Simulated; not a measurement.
**Single-point calculation, with input and output: CaGaSiH**

- system: CaGaSiH (P1, 4 atoms in the cell)
- method: DFT PBEsol, scalar-relativistic, plane waves, PAW, no spin polarisation

The structure derives from an entry of the Crystallography Open Database. It belongs to a series of runs on one base structure; here: strain +0.0250 x Voigt [0, 0, 0, 0, 1, 0], atoms carried along. Figures and captions count atoms from 1; the log counts them from 0 in places.

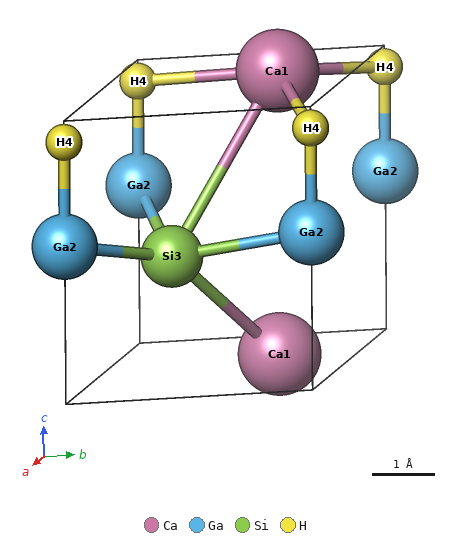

**Figure 1.** The input geometry (ball-and-stick view of the cell of the calculation, seen slightly off an axis; atoms are numbered from 1 in the order of the input). An atom can appear more than once, as a periodic image.

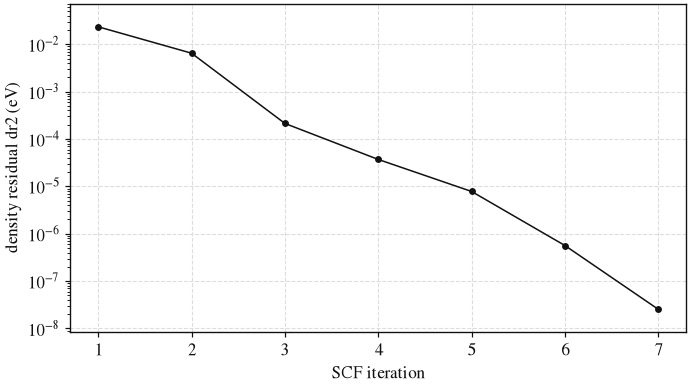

**Figure 2.** Convergence of the self-consistent field: density residual dr2 against the SCF iteration. The residual falls at every step.

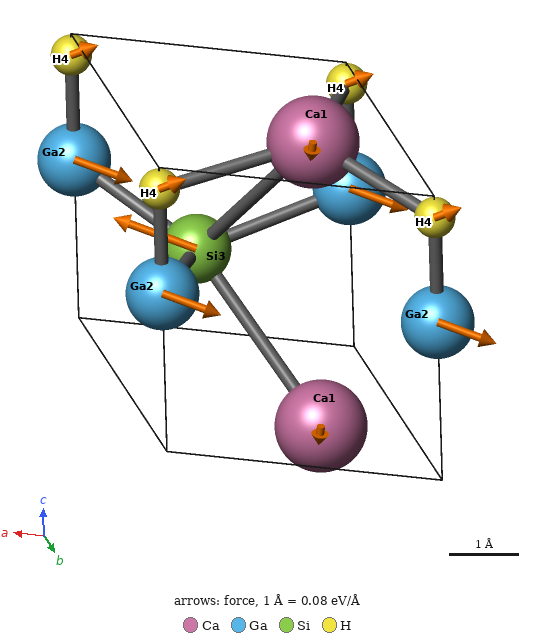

**Figure 3.** Forces on the atoms as orange arrows (ball-and-stick view of the cell of the calculation, seen at an oblique angle; atoms are numbered from 1 in the order of the input). The largest act on Si3 (0.10 eV/Å); Ga2 (0.07 eV/Å); H4 (0.04 eV/Å). The geometry is not a stationary point of this energy.

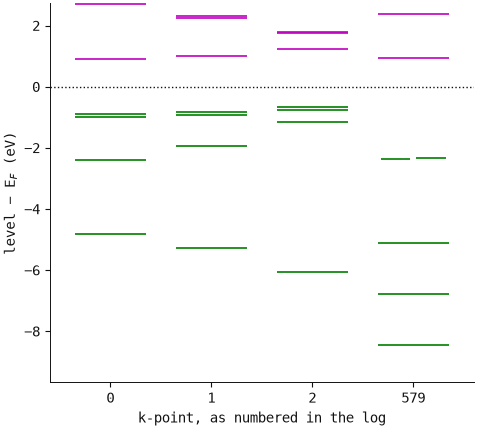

**Figure 4.** Kohn–Sham levels near the Fermi level (dotted) at the few k-points that the log prints; levels within 0.02 eV of each other stand side by side. Among these points the highest filled and lowest empty levels are 1.58 eV apart; the gap on the full mesh, 0.13 eV, has an edge at a point that isn't printed.

These pictures come from the run below.

The input:
```yaml
crystal:
  lattice:
    - [4.0911015028, 0.0, 0.0511387688]
    - [-2.0455507514, 3.5429978309, -0.0255693844]
    - [0.059535, 0.0, 4.7628]
  atoms:
    - { symbol: Ca, position: [0.3333333333, 0.6666666667, 0.0] }
    - { symbol: Ga, position: [0.0, 0.0, 0.5568] }
    - { symbol: Si, position: [0.6666666667, 0.3333333333, 0.4337] }
    - { symbol: H, position: [0.0, 0.0, 0.925] }
basis:
  ecutwfc: 420
kpoints:
  mp_grid: { grid: [12, 12, 8] }
hamiltonian:
  xc: pbesol
scf:
  occupations: { method: gaussian, width: 0.03 }
output:
  forces: true
  stress: true
  eigenvalues: true
```

Launched with:
```bash
dft run input.yaml --threads 1 --pin off --max-ram 2560MiB --backend cpu --events-out ev --progress --plain --runs-dir out
```

The program's output:
```
Engine: dft, aarch64-unknown-linux-gnu
Pseudopotentials: kind: paw
Pseudopotential: Ca, paw, valence charge 10, recommended cutoff 420 eV (normal), Ca.paw
Pseudopotential: Ga, paw, valence charge 13, recommended cutoff 420 eV (normal), Ga.paw
Pseudopotential: Si, paw, valence charge 4, recommended cutoff 420 eV (normal), Si.paw
Pseudopotential: H, paw, valence charge 1, recommended cutoff 420 eV (normal), H.paw
Functional definition: PBEsol
  exchange = pbesol_x
  correlation = pbesol_c
Crystal: 4 atoms, lattice volume = 69.025 Å³
Basis set: ecut = 420 eV, 1339 PW (Γ), exchange–correlation on 60×60×64 points (8 copies of the dense FFT grid, shifted against one another)
Bands: 18, of which v1, the nominal top of the filled ones, is band 14 counted from 1 (13 counted from 0)
Symmetry: 1 space group operations
Space group: P1 (ITA 1), of the structure as read, at distance tolerance 4.1e-5 Å
k-points: 580 of 1152 (time reversal used)
Non-local potential: Ca, projectors of the file, l = 0: 3, l = 1: 2, l = 2: 2
Non-local potential: Ga, projectors of the file, l = 0: 2, l = 1: 2, l = 2: 3, l = 3: 1
Non-local potential: Si, projectors of the file, l = 0: 2, l = 1: 2, l = 2: 2
Non-local potential: H, projectors of the file, l = 0: 2, l = 1: 1
PAW form: soft (Blöchl's): semilocal exchange-correlation on the pseudo side does not see the compensation charge
PAW frozen core: Ca, regenerated for the run's functional, and the local potential with it (the file was generated under x = pbe(κ = 0.804, μ = 0.2195149727645171), c = pbe(β = 0.06672455060314922))
PAW frozen core: Ga, regenerated for the run's functional, and the local potential with it (the file was generated under x = pbe(κ = 0.804, μ = 0.2195149727645171), c = pbe(β = 0.06672455060314922))
PAW frozen core: Si, regenerated for the run's functional, and the local potential with it (the file was generated under x = pbe(κ = 0.804, μ = 0.2195149727645171), c = pbe(β = 0.06672455060314922))
PAW one-centre angular grid: Ca, 110 points (default); XC on 64 Gauss nodes
PAW one-centre angular grid: Ga, 590 points (default); XC on 64 Gauss nodes
PAW one-centre angular grid: Si, 110 points (default); XC on 64 Gauss nodes
PAW one-centre angular grid: H, 110 points (default); XC on 64 Gauss nodes
Initial density: superposition of atomic densities (neutral atoms: chi_scale 0, normalization atom), corrected by the library's trained network
Initial wavefunctions: pseudopotential atomic-orbital guess
Functional: x = pbesol(κ = 0.804, μ = 0.12345679012345678), c = pbesol(β = 0.046)
SCF iter   1: F=—  HF=-6175.738109 eV  |F-HF|=—  |Δ(HF+E_count)|=         —  Δρ=5.71e-3  dr2=2.34e-2  ethr=1.77e-3  ⟨swp⟩=7.4  Hψ=62310  notcnv=0
preconditioner: auto → Resta (q_TF=auto, 2.347 Å⁻¹)  ε∞=3.3  [insulator: Δε(μ)=0.059 eV  Ē_g=15.102 eV  σ=0.030 eV  W_gap=0.83  n_scr=20 (ndim 8)  ℏωp=22.8 eV  f_vac=0.000  D(μ)=0.03/eV (n_scr^D=0)  ε∞_Penn≈3.3]
SCF iter   2: F=—  HF=-6175.732807 eV  |F-HF|=—  |Δ(HF+E_count)|=   5.30e-3  Δρ=2.84e-3  dr2=6.48e-3  ethr=8.37e-5  ⟨swp⟩=2.2  Hψ=17950  notcnv=0
SCF iter   3: F=—  HF=-6175.731242 eV  |F-HF|=—  |Δ(HF+E_count)|=   1.57e-3  Δρ=5.11e-4  dr2=2.13e-4  ethr=2.31e-5  ⟨swp⟩=2.0  Hψ=14891  notcnv=0
SCF iter   4: F=—  HF=-6175.731198 eV  |F-HF|=—  |Δ(HF+E_count)|=   4.35e-5  Δρ=2.30e-4  dr2=3.70e-5  ethr=7.62e-7  ⟨swp⟩=2.1  Hψ=16978  notcnv=0
SCF iter   5: F=—  HF=-6175.731193 eV  |F-HF|=—  |Δ(HF+E_count)|=   5.10e-6  Δρ=1.01e-4  dr2=7.80e-6  ethr=1.32e-7  ⟨swp⟩=2.0  Hψ=16240  notcnv=0
SCF iter   6: F=—  HF=-6175.731190 eV  |F-HF|=—  |Δ(HF+E_count)|=   3.27e-6  Δρ=2.38e-5  dr2=5.63e-7  ethr=2.79e-8  ⟨swp⟩=2.0  Hψ=15927  notcnv=0
SCF iter   7: F=-6175.731190 eV  HF=-6175.731190 eV  |F-HF|=2.71e-9  |Δ(HF+E_count)|=   6.98e-8  Δρ=5.90e-6  dr2=2.53e-8  ethr=3.57e-10  ⟨swp⟩=5.0  Hψ=48243  notcnv=0
SCF 1 converged in 7 iterations: F = -6175.731190 eV  dr2 = 2.53e-8
  greatest PAW one-centre occupation: 0.995 electrons in one spin orbital (limit 2), on the Ca atom at site 0 (counted from 0), in its partial waves of l = 0
SCF converged after 7 iterations
Free energy (F): -6175.731190 eV
Harris-Foulkes:  -6175.731190 eV  (|F-HF|=2.71e-9)
Internal energy: -6175.731189 eV  (E = F + TS)
E sigma→0 (E₀):  -6175.731190 eV
Entropy (-TS):   -0.000000 eV (-0.000 meV/atom)
Fermi energy:    8.040240 eV
--- Per-component energies (eV) ---
  E_band       = -190.111084
  E_kinetic    = 446.936516
  E_local      = -2900.918358  (includes V_loc(G=0)·N_el)
  E_nonlocal   = 516.148209
  E_hartree    = 1255.794062
  E_xc         = -268.469754
  E_vxc        = -287.581150  (∫ρ·V_xc dr)
  E_paw        = -3283.948815  (= ΣΔE_a)
  E_vpaw       = -476.283270  (= ΣTr[D̂ρ^β])
  E_aug_tail   = -0.001297  (compensation charges beyond the density's cutoff)
  E_ewald      = -1942.285085
  E_core_change = 1.013333  (= ΣΔE_core)
  E_smearing   = -0.000000  (= −TS)
  E_closure    = -0.000000  (closes the sum)
  Σ components = -6175.731190   (vs F -6175.731190, Δ=0.00e0)
--- Forces (eV/Å), atoms counted from 1 ---
  atom   1  Ca     0.00341752    -0.00048830    -0.02652282
  atom   2  Ga    -0.06970319     0.00004639    -0.02190410
  atom   3  Si     0.09843170     0.00171323     0.03230725
  atom   4  H     -0.03214816    -0.00127138     0.01610957
  max |Σ_I F_I| component: 1.01e-5 eV/Å
--- Stress (GPa, compression-positive) ---
       -2.292901       0.390732      -0.980650
        0.390732      -2.321323      -0.014732
       -0.980650      -0.014732      -2.152759
  P = ⅓ Tr σ = -2.2557 GPa (-22.557 kbar)
--- Band table (eV; the first three rows and the last of 580) ---
  k-point 0: bands = ["-33.2132", "-14.3750", "-14.2643", "-14.2591", "-7.1915", "-7.1342", "-7.1306", "-7.0800", "-7.0789", "-2.7633", "3.2122", "5.6373", "7.0507", "7.1331", "8.9473", "10.7516", "10.8038", "11.3088"]
  k-point 1: bands = ["-33.2131", "-14.3777", "-14.2641", "-14.2589", "-7.1901", "-7.1343", "-7.1308", "-7.0800", "-7.0790", "-2.6929", "2.7738", "6.0844", "7.1123", "7.1953", "9.0472", "10.2936", "10.3588", "11.2766"]
  k-point 2: bands = ["-33.2130", "-14.3842", "-14.2638", "-14.2586", "-7.1866", "-7.1347", "-7.1310", "-7.0802", "-7.0792", "-2.5041", "1.9881", "6.8935", "7.2813", "7.3665", "9.2829", "9.7805", "9.8425", "10.8192"]
  k-point 579: bands = ["-33.2068", "-14.3746", "-14.3540", "-14.2783", "-7.1696", "-7.1375", "-7.1168", "-7.0901", "-7.0676", "-0.4185", "1.2707", "2.9105", "5.6774", "5.6972", "8.9909", "10.4028", "11.5732", "12.1739"]
```

Key numbers:

| quantity | value |
| --- | --- |
| outcome | converged |
| space group (tolerance 0.01 Å) | P1 (1) |
| electrons treated | 28 |
| free energy | −6175.7312 eV |
| Fermi energy | 8.040 eV |
| gap on the k-point mesh | 0.13 eV |
| pressure | −2.26 GPa |
| largest force (length of the vector) | 0.104 eV/Å |
| hardware | 1 thread of Arm Neoverse V2, 24 GiB of memory available, shared host |
| wall time | 64 s |
| peak memory | 0.92 GiB |
